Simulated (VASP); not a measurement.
# A VASP study of TiO2 (Rutile) (rev-vdW-DF2): structure first, properties next, part 2 of 2

What structure and properties does rev-vdW-DF2 give TiO2 (Rutile), and how near are they to the measured ones? The start is a cell from a database of measured crystal structures.

VASP 6.6.1, plane waves and PAW; the level of theory is named at each step.

So far, gap on the k-mesh (eV): step 2 (relaxing cell and atoms (rev-vdW-DF2)) 1.80; step 6 (total and projected DOS (rev-vdW-DF2)) 1.80; step 8 (optical spectrum (rev-vdW-DF2)) 1.80; step 9 (starting orbitals for the hybrid, PBEsol) 1.78.

## (10) Bands along the symmetry lines (HSE06)

This step: HSE06; plane waves and PAW (Ti_sv, O) (VASP 6.6.1).

HSE06 mixes in a quarter of exact exchange at short range, at far higher cost; in semiconductors this cures much of the gap error, while metals seldom gain.

The input, INCAR:

```
SYSTEM = TiO2
PREC = Accurate
ENCUT = 520
EDIFF = 1E-06
NELM = 100
ISMEAR = 0
SIGMA = 0.05
LREAL = .FALSE.
ALGO = Normal
LHFCALC = .TRUE.
AEXX = 0.25
GGA = PE
HFSCREEN = 0.2
LASPH = .TRUE.
NBANDS = 30
PRECFOCK = Fast
LORBIT = 11
LWAVE = .FALSE.
LCHARG = .FALSE.
KPAR = 4
```

The input, POSCAR:

```
TiO2
1.0
    4.6139317560      0.0000000000      0.0000000000
    0.0000000000      4.6139317560      0.0000000000
    0.0000000000      0.0000000000      2.9622701788
Ti O
2 4
Direct
    0.0000000000      0.0000000000      0.0000000000
    0.5000000000      0.5000000000      0.5000000000
    0.3043126876      0.3043126876      0.0000000000
    0.1956873124      0.8043126876      0.5000000000
    0.6956873124      0.6956873124      0.0000000000
    0.8043126876      0.1956873124      0.5000000000
```

The input, KPOINTS:

```
Automatic mesh
0
Gamma
3 3 5
0 0 0
```

The input, KPOINTS_OPT:

```
Line mode
6
Line-mode
Reciprocal
  0.00000000   0.00000000   0.00000000 GAMMA
  0.00000000   0.50000000   0.00000000 X

  0.00000000   0.50000000   0.00000000 X
  0.50000000   0.50000000   0.00000000 M

  0.50000000   0.50000000   0.00000000 M
  0.00000000   0.00000000   0.00000000 GAMMA

  0.00000000   0.00000000   0.00000000 GAMMA
  0.00000000   0.00000000   0.50000000 Z

  0.00000000   0.00000000   0.50000000 Z
  0.00000000   0.50000000   0.50000000 R

  0.00000000   0.50000000   0.50000000 R
  0.50000000   0.50000000   0.50000000 A

  0.50000000   0.50000000   0.50000000 A
  0.00000000   0.00000000   0.50000000 Z

  0.00000000   0.50000000   0.00000000 X
  0.00000000   0.50000000   0.50000000 R

  0.50000000   0.50000000   0.00000000 M
  0.50000000   0.50000000   0.50000000 A
```

The projector-augmented-wave data sets are Ti_sv and O (PBE family, release 64).

The WAVECAR or CHGCAR of an earlier step is read.

Started as:

```console
> mpirun -np 4 vasp_std
```

It took 3.4 min on 4 MPI ranks of AMD EPYC 9R45, shared host.

The run ended with an error.

VASP's message: “internal error in CHECK_GEN_LAYOUT: G-vectors changed at ik:15 old: 1702 new: 1699”. No number of this run is used.

## (11) Band structure (HSE06)

INCAR is that of step 10.

POSCAR is that of step 10.

KPOINTS is that of step 10.

Started as:

```console
> mpirun -np 4 vasp_std
```

It took 2.9 min on 4 MPI ranks; peak memory 1 GiB; 11 min of CPU time.

The k-mesh is coarse for exact exchange; levels may shift by about 0.1 eV on a finer one. This run has no path, so its gap is read on the mesh alone, an upper bound where the band edges lie off the mesh.

Numbers from this step:

* SCF cycles: 13
* free energy (TOTEN): -66.3899 eV
* Fermi energy: 4.053 eV
* least gap on mesh and path: 3.335 eV
* least direct gap on mesh and path: 3.335 eV

Force by atom:

```tsv
atom	x (eV/Å)	y (eV/Å)	z (eV/Å)	size
Ti1	0.000	0.000	0.000	0.000
Ti2	0.000	0.000	0.000	0.000
O3	0.146	0.146	0.000	0.207
O4	-0.146	0.146	0.000	0.207
O5	-0.146	-0.146	0.000	0.207
O6	0.146	-0.146	0.000	0.207
```

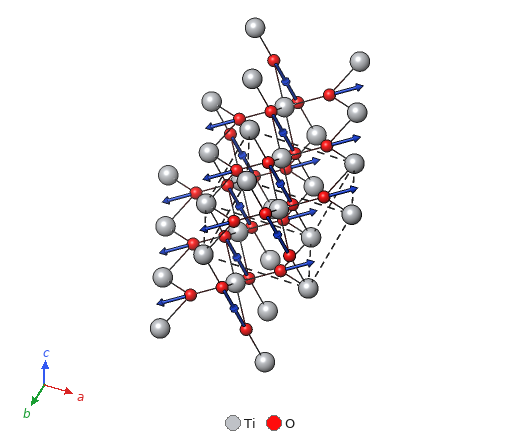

Force as arrows, the longest 0.207 eV/Å. 1×2×3 cells are drawn. Some periodic images of atoms are drawn too.

## (12) Bands along the symmetry lines (TB-mBJ)

This step: TB-mBJ; plane waves and PAW (Ti_sv, O) (VASP 6.6.1).

Levels along the symmetry lines show where the bands peak and cross; KPOINTS_OPT computes them in the converged potential. TB-mBJ is a local potential fitted to gaps: it costs far less than a hybrid but gives no energy.

The input, INCAR:

```
SYSTEM = TiO2
PREC = Accurate
ENCUT = 520
EDIFF = 1E-06
NELM = 150
ISMEAR = 0
SIGMA = 0.05
LREAL = .FALSE.
ALGO = Normal
METAGGA = MBJ
LASPH = .TRUE.
NBANDS = 40
LORBIT = 11
LWAVE = .FALSE.
LCHARG = .FALSE.
KPAR = 4
```

POSCAR is that of step 11.

The input, KPOINTS:

```
Automatic mesh
0
Gamma
4 4 7
0 0 0
```

Changes to KPOINTS_OPT since step 10:

```diff
@@ -1,3 +1,3 @@
 Line mode
-6
+16
 Line-mode
```

Started as:

```console
> mpirun -np 4 vasp_std
```

Wall time 79 s (4 MPI ranks); peak memory 0.89 GiB; 5.2 min of CPU time.

This functional is a potential without an energy, so its energies, forces and stress mean nothing and are not read.

Numbers from this step:

```
SCF cycles                        : 60
bands                             : 40
irreducible k-points              : 24
Fermi energy                      : 5.872 eV
least gap on mesh and path        : 2.684 eV
least direct gap on mesh and path : 2.703 eV
conduction bottom at k            : 0.5, 0.5, 0
```

Electronic bands along the path, in eV, zero at the valence-band top; v1 is the highest filled band, c1 the lowest empty one:

```tsv
point	v4	v3	v2	v1	c1	c2	c3	c4
Γ	-0.85	-0.54	-0.54	0.00	2.70	3.01	3.25	3.25
X	-1.62	-1.62	-0.69	-0.69	3.39	3.39	3.75	3.75
M	-1.39	-1.39	-1.12	-1.12	2.68	2.68	3.27	3.27
Γ	-0.85	-0.54	-0.54	0.00	2.70	3.01	3.25	3.25
Z	-1.95	-1.95	-1.34	-1.34	3.70	3.70	3.98	3.98
R	-1.81	-1.81	-1.00	-1.00	2.86	2.86	3.99	3.99
A	-1.15	-1.15	-0.70	-0.70	3.44	3.44	3.96	3.96
Z	-1.95	-1.95	-1.34	-1.34	3.70	3.70	3.98	3.98
jump to X	-1.62	-1.62	-0.69	-0.69	3.39	3.39	3.75	3.75
R	-1.81	-1.81	-1.00	-1.00	2.86	2.86	3.99	3.99
jump to M	-1.39	-1.39	-1.12	-1.12	2.68	2.68	3.27	3.27
A	-1.15	-1.15	-0.70	-0.70	3.44	3.44	3.96	3.96
```

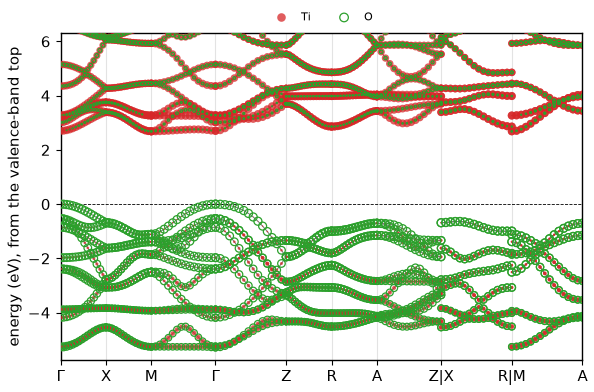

Electronic bands along the path; dots are coloured as in the legend, and their area grows with the weight.

The gap moves by +0.88 eV against rev-vdW-DF2.

## (13) Results

| Item | Value |
| --- | --- |
| relaxed volume | 10.51 Å³/atom |
| relaxed conventional cell a, b, c | 4.614, 4.614, 2.962 Å |
| space group after relaxing, within 0.02 Å | P4_2/mnm (No. 136) |
| band gap | 1.80 eV, direct |
| gap among the points of the DOS mesh alone, an upper bound | 1.80 eV |
| highest zone-centre mode | 789 cm⁻¹ |
| strongest peak of ε2, mean over directions | 3.86 eV |
| ε1 at zero frequency, no local fields, mean | 8.12 |
| band gap (TB-mBJ) | 2.68 eV, indirect (least direct gap of that run 2.70 eV) |

In words: With rev-vdW-DF2, TiO2 (Rutile) relaxes to 10.51 Å³/atom in space group P4_2/mnm (held by the symmetry of the run) and has a direct gap of 1.80 eV. Against the listed cell the volume lies +1.1 % (a +0.5 %, c +0.2 %). Band structure (rev-vdW-DF2): The path shows a direct gap of 1.80 eV (valence top at Γ, conduction bottom at Γ). Vibrations at Γ (rev-vdW-DF2): The highest mode in this list at Γ, 788.5 cm⁻¹, is mostly motion of O (100 % of the kinetic energy). Bands along the symmetry lines (TB-mBJ): The path shows an indirect gap of 2.68 eV (valence top at Γ, conduction bottom at M). The least direct gap is 2.70 eV. The other levels ran on the cell relaxed with rev-vdW-DF2, and without spin-orbit coupling unless named. Semilocal functionals usually underestimate gaps. Modes at Γ alone can't show that the crystal is stable at other wave vectors, and the LO-TO splitting is not included. No search among competing phases was made, and a listed structure need not be the one stable at ambient conditions. All values are for a static lattice at zero temperature.

Calculation against experiment:

```
                 quantity  measured      rev-vdW-DF2            HSE06           TB-mBJ
   lattice constant a (Å)     4.592   4.614 (+0.5 %)                -                -
   lattice constant c (Å)     2.958   2.962 (+0.1 %)                -                -
band gap (least gap) (eV)      3.03  1.80 (-1.23 eV)  3.33 (+0.30 eV)  2.68 (-0.35 eV)
    Raman mode, Eg (cm⁻¹)       447     444 (-0.8 %)                -                -
   Raman mode, A1g (cm⁻¹)       608     586 (-3.6 %)                -                -
```

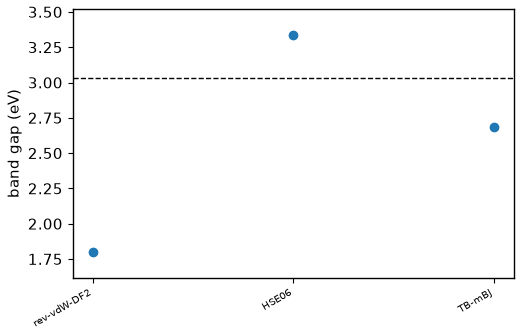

The band gap by level; the dashed line is the measured value.

Measured values from arxiv:1502.04667 (2015), arxiv:1612.05679 (2016) and pmc:6079046 (2018).

**Verdict.** The lattice constant a is off by +0.5 %: good agreement. The lattice constant c is off by +0.1 %: good agreement. For the band gap, of the levels listed nearest comes HSE06 (+0.30 eV, fair agreement) and farthest rev-vdW-DF2 (-1.23 eV, a clear miss). Zero-point and thermal motion shift the measured gap. The Raman mode is off by -0.8 %: good agreement. The Raman mode is off by -3.6 %: fair agreement. The grades are ours: good and fair within 0.7 and 1.5 % for the lattice constant a, 0.8 and 2 % for the lattice constant c and 3 and 7 % for the Raman mode. 1 further measured lines are left out: they lack a usable label, or no computed mode of their label or degeneracy could be paired (by label, or within 15 % without labels). For lattice constants and Raman mode the calculation has a static lattice, without zero-point motion or thermal expansion (measured at up to 300 K).

[Lines on the potential files, build, host, timing and source positions are cut from VASP's logs without a mark.]

[Logs are printed without paths, hosts, clocks, repeated set-up lines and the standing remarks that a program may print on its own settings, such as how far it seeks lower states.]

[Hosts, paths, dates, database ids (printed as entryN), source tags and the programs' standing remarks are cut or masked in the printed files.]

[A measured line is paired with the nearest computed mode of its activity, which favours agreement.]

[In band tables of VASP the shares of atoms and orbitals are scaled to a sum of 1 inside the atoms' spheres.]
